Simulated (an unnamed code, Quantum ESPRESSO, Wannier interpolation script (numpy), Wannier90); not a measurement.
# Co: cost and accuracy of the Hall conductivities, part 3 of 3

Aim: repeat the whole chain for Co with tighter settings, and see what each step buys.

unnamed code; PBE, plane waves, spinors with spin–orbit coupling; Wannier interpolation.

So far. Step 8 (Self-consistent run, the unnamed code): The run ends ferromagnetic, in the typed pattern. Step 8 (Self-consistent run, the unnamed code): Against the run before, the free energy moves by -119 meV an atom.

### Step 10. Sums over the zone

Level of this step: Wannier interpolation of PBE plane-wave DFT on spinors with spin-orbit coupling, norm-conserving fully relativistic potentials; rigid bands, intrinsic parts; majority spin along the axis (Wannier interpolation script (numpy)).

The script again builds its own model from the overlaps and sums it.

File berry.in:

```
seed = w
model = projections
fermi_energy = 18.74154
temperature = 300
threads = 16
electrons = 18
moments = -0.000 -0.000 1.677  -0.000 0.000 1.677
meshes = 48 48 24  96 96 48  144 144 72
reduce_mesh = true
outer_window = 9.63 65.91
frozen_window = 9.63 22.74
subspace_iterations = 15
spread_steps = 150
start = atomic
broadening = 0.1
plane = -0.5 -0.0 -0.5  1 0 0  0 0 1
plane_points = 61
node_window = 0.2
node_mesh = 14
tight_binding_limit = true
bands_file = bands.tsv
path = 0 0 0  0.5 -0 0  0.33333333 0.33333333 0  0 0 0  0 0 0.5  0.5 -0 0.5
check_window = 1.5
```

Command:

```
$ python berry.py berry.in
```

The log of the run:

```text
Wannier interpolation of Berry-phase quantities

 bands 92, functions 36, k-points 256 (8 8 4), neighbours 8
 states in the outer window: 56 to 74; frozen: 20 to 24
 subspace: Omega_I = 20.6433 A^2 after 15 iterations; least singular value of the projections 7.37e-02; spread descent 150 steps; share on the trial orbitals 0.9924
 total spread 29.5579 A^2
   n      centre (A)                     spread (A^2)
   1    0.0301    2.1140    0.9578     1.0087
   2   -0.1207    2.1172    0.9967     1.0366
   3    1.2237    0.0612    2.9589     1.0069
   4    1.3460    0.0499    3.0683     1.0394
   5    0.0001    1.6424    1.0996     0.9849
   6   -0.0001    1.6526    1.0493     1.0251
[...]
sums are averaged over 24 operations of the point group (12 with time reversal)
 Fermi level of the model for 18 electrons at 300 K: 18.7498 eV (+8 meV from the typed one)

 bands on the path within 1.5 eV of the Fermi level: miss against the run's own, r.m.s. 3.8 meV, largest 49 meV (1624 levels)
 model ready after 136 s

 anomalous Hall conductivity at the Fermi level (S/cm)
   mesh            T = 0: yz          zx          xy    |  T: yz          zx          xy       seconds   points summed
   48   48   24          0.0         0.0      -305.5  |         0.0         0.0      -451.3      21.6     55296
   96   96   48          0.0         0.0      -486.6  |         0.0         0.0      -489.8      14.2     34048
  144  144   72          0.0         0.0      -496.0  |         0.0         0.0      -481.3      35.6     94720
 mesh 48 48 24: spin Hall z:xy x:yz y:zx    -104.0    1162.8    -118.2; orbital    1944.1    2336.6    2290.5; Nernst   0.000   0.000  -0.322
 mesh 96 96 48: spin Hall z:xy x:yz y:zx    -114.2    1169.6    -105.6; orbital    1943.3    2355.3    2288.7; Nernst   0.000   0.000   0.105
 mesh 144 144 72: spin Hall z:xy x:yz y:zx    -111.6    1150.7    -103.3; orbital    1945.6    2343.3    2286.3; Nernst   0.000   0.000   0.143
 without the off-diagonal position elements, mesh 96 96 48, at T:         0.0         0.0      -488.5
 largest part removed by the averaging on the shifted mesh 48 48 24 (noise of model and mesh): ahc 2, shc 33, ohc 37

 at the Fermi level, T = 300 K: states below 18.000, density of states 1.798 /eV a cell
 anomalous Nernst conductivity yz zx xy (A/(m K)):     0.000     0.000     0.143
 plasma energies xx yy zz (eV):    6.106    6.106    6.353
 spin moment of the model (muB):    0.000    0.000    3.296
 orbital moment about the atoms (muB):   0.0000   0.0000   0.1817
 spin Hall conductivity ((hbar/e) S/cm); rows current, columns field
   x         0.0        0.0        0.0
             0.0        0.0     1150.7
             0.0      103.3        0.0
   y         0.0        0.0    -1150.7
             0.0        0.0        0.0
          -103.3        0.0        0.0
   z         0.0     -111.6        0.0
           111.6        0.0        0.0
             0.0        0.0        0.0
 orbital (atom-centred) Hall conductivity ((hbar/e) S/cm); rows current, columns field
   x         0.0        0.0        0.0
             0.0        0.0     2343.3
             0.0    -2286.3        0.0
   y         0.0        0.0    -2343.3
             0.0        0.0        0.0
          2286.3        0.0        0.0
   z         0.0     1945.6        0.0
         -1945.6        0.0        0.0
             0.0        0.0        0.0
[...]
curvature map on 61 x 61 points: largest |Omega| x y z (A^2)      620.9      285.1      726.4

 touching points of neighbouring bands within 0.2 eV: 40 found (35 s; the search isn't exhaustive)
    k (fractional)              lower band  E-EF (eV)  Chern number
  -0.4115   0.3568   0.4459       18       0.145 line or unresolved
   0.3533  -0.4091   0.4479       18       0.132 line or unresolved
   0.0302   0.0098   0.0765       20      -0.123 line or unresolved
   0.0139   0.0045   0.0254       20      -0.150 line or unresolved
  -0.0001  -0.3213  -0.4891       18      -0.108 line or unresolved
  -0.3233   0.0032  -0.4896       18      -0.108 line or unresolved
  -0.0645  -0.0604  -0.2086       20       0.073       -1
   0.0723   0.0932   0.0001       20      -0.194 line or unresolved
   0.4388  -0.0006  -0.4986       16      -0.015 line or unresolved
   0.0000   0.4447  -0.4958       16      -0.001       +1
   0.0646  -0.1260   0.2110       20       0.074       +1
   0.0884   0.0777   0.0001       20      -0.192 line or unresolved
  -0.1244   0.0613   0.2086       20       0.070 line or unresolved
  -0.0556  -0.3558  -0.4455       18       0.143 line or unresolved
  -0.3525  -0.0563  -0.4485       18       0.133 line or unresolved
   0.0644   0.0599   0.2082       20       0.070       +1
   0.3241  -0.3215   0.4900       18      -0.105 line or unresolved
  -0.3227   0.3236   0.4901       18      -0.104 line or unresolved
  -0.0115   0.0135   0.0032       20      -0.153 line or unresolved
   0.1674  -0.0888   0.0002       20      -0.186 line or unresolved
  -0.0646   0.1264   0.2113       20       0.076       +1
  -0.1638   0.1051   0.0000       20      -0.197 line or unresolved
   0.0846  -0.1661   0.0001       20      -0.191 line or unresolved
   0.1245  -0.0625   0.2087       20       0.071 line or unresolved
  -0.0714  -0.0939   0.0001       20      -0.194 line or unresolved
  -0.0754  -0.0905   0.0001       20      -0.192 line or unresolved
   0.0230  -0.0063   0.0004       21      -0.081 line or unresolved
   0.3219   0.0003  -0.4898       18      -0.107 line or unresolved
  -0.0565   0.4070  -0.4500       18       0.123 line or unresolved
   0.0000  -0.3548  -0.5000       17      -0.052 line or unresolved
  -0.3546   0.0005  -0.5000       17      -0.053 line or unresolved
   0.0282   0.4368  -0.5000       17       0.139 line or unresolved
   0.4888  -0.0002  -0.5000       17       0.183 line or unresolved
  -0.0324   0.4700   0.5000       17       0.157 line or unresolved
   0.4816   0.4803   0.4507       16       0.039 line or unresolved
   0.1031   0.2421  -0.5000       17      -0.184 line or unresolved
   0.2602   0.0860   0.5000       17      -0.164 line or unresolved
   0.0562  -0.4079  -0.4490       18       0.127 line or unresolved
  -0.4867  -0.0001  -0.5000       15      -0.013 line or unresolved
   0.0000  -0.4867  -0.5000       15      -0.013 line or unresolved

 done after 270 s
```

The job ended after 4.5 min (16 threads of Arm Neoverse N1, shared host; peak memory 1.3 GiB).

The model follows the run's bands within 1.5 eV of the Fermi energy to 3.8 meV r.m.s. and 49 meV at worst, inside the 50 and 400 meV that were set as limits.

On the meshes from coarse to fine the Hall conductivity along the spin axis at 300 K reads -451, -490 and -481 S/cm. The last step changes it by about 2 %, so at the Fermi energy the sum has settled for this model.

On the meshes from coarse to fine the spin Hall component z:xy at 300 K reads -104, -114 and -112 (hbar/e) S/cm. The last step changes it by about 2 %, so at the Fermi energy the sum has settled for this model.

### Step 11. Side by side

```tsv
run	Hall conductivity along the spin axis (S/cm)	spin Hall conductivity ((hbar/e) S/cm)	miss along the path near the Fermi energy, r.m.s. (eV)
910 eV, SCF 8×8×4, Wannier 5×5×3	-352	-34	0.0225
1040 eV, SCF 10×10×5, Wannier 6×6×4	-469	-114	0.00548
1310 eV, SCF 12×12×7, Wannier 8×8×4	-481	-112	0.00376
```

The runs together. Table of anomalous Hall conductivity by shift of the Fermi energy, zero at the neutral filling:

```tsv
shift of the Fermi energy (eV)	910 eV, SCF 8×8×4, Wannier 5×5×3 (S/cm)	1040 eV, SCF 10×10×5, Wannier 6×6×4 (S/cm)	1310 eV, SCF 12×12×7, Wannier 8×8×4 (S/cm)
-1.4	383	196	331
-1.2	-1340	-1455	-1388
-1.0	-987	-1242	-1168
-0.8	-1957	-2134	-1999
-0.6	-1140	-1282	-1196
-0.4	-735	-707	-661
-0.2	-535	-1145	-548
0.0	-352	-469	-481
0.2	-485	-521	-535
0.4	-242	-269	-257
0.6	41.2	54.2	52.8
0.8	238	234	229
1.0	423	117	181
1.2	1175	1186	1144
1.4	576	766	710
```

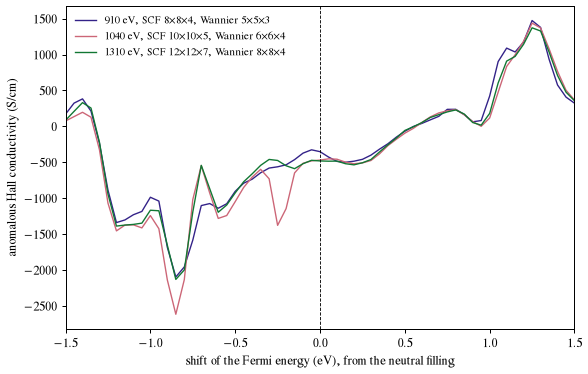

Anomalous Hall conductivity, plotted against shift of the Fermi energy.

### Step 12. Results

| Quantity | Value |
| --- | --- |
| Hall conductivity along the spin axis, 910 eV, SCF 8×8×4, Wannier 5×5×3 | -352 S/cm, in doubt |
| Hall conductivity along the spin axis, 1040 eV, SCF 10×10×5, Wannier 6×6×4 | -469 S/cm, in doubt |
| Hall conductivity along the spin axis, 1310 eV, SCF 12×12×7, Wannier 8×8×4 | -481 S/cm |

**Reading.** From the first to the last of the runs compared the Hall conductivity along the spin axis goes from -352 to -481 S/cm; the last two runs differ by about 12, less than the last mesh step of their own sums (82), so at the Fermi energy no effect of these settings is shown. In doubt for 910 eV, SCF 8×8×4, Wannier 5×5×3: the Hall value (not converged in the mesh) and the spin Hall value (not converged in the mesh; on the coarsest mesh the averaging over the point group removed a part that isn't small against it). In doubt for 1040 eV, SCF 10×10×5, Wannier 6×6×4: the Hall value (not converged in the mesh) and the spin Hall value (on the coarsest mesh the averaging over the point group removed a part that isn't small against it). The key l_leaves_out is set in some of the runs alone, so the orbital Hall values in their logs rest on different operators. The spin Hall value goes -34? → -114? → -112 (? marks a value in doubt). Some of the Wannier steps also ran the program's own minimisation, which isn't used in the sums. The net moment goes 3.24 → 3.38 → 3.32 μB, and the miss along the path 23 → 5.5 → 3.8 meV. Only the intrinsic part is computed; wherever there are carriers, scattering adds side-jump and skew parts of either sign. The typed magnetic state was kept.

Computed beside measured (counted along the magnetisation):

```tsv
run	computed (S/cm)	measured	ratio
910 eV, SCF 8×8×4, Wannier 5×5×3	352	480	0.73
1040 eV, SCF 10×10×5, Wannier 6×6×4	469	480	0.98
1310 eV, SCF 12×12×7, Wannier 8×8×4	481	480	1.00
```

**Verdict.** The last run gives 1.00 of the measured value, fair agreement. The cited paper computes 477 S/cm itself, close to the value here, so the miss is not peculiar to this run. Measured values hold side-jump and skew-scattering parts, disorder and temperature, and differ between samples; the intrinsic part is sensitive to where the functional puts states near the Fermi energy.

[Logs and program files are shortened in this print: banners, set-up blocks, solver, clock and traceback lines can be left out without a mark of their own.]

[Logs are printed without paths, hosts, clocks, repeated set-up lines and the standing remarks that a program may print on its own settings, such as how far it seeks lower states.]

[Hosts, paths, dates, database ids (printed as entryN), source tags and the programs' standing remarks are cut or masked in the printed files.]

[Where a cell is said to come from a database of computed structures, the database is the Materials Project.]

[Lattice constants of own cells that a recipe calls measured were typed without a cited source.]

[This study's Quantum ESPRESSO runs used version 7.5.]
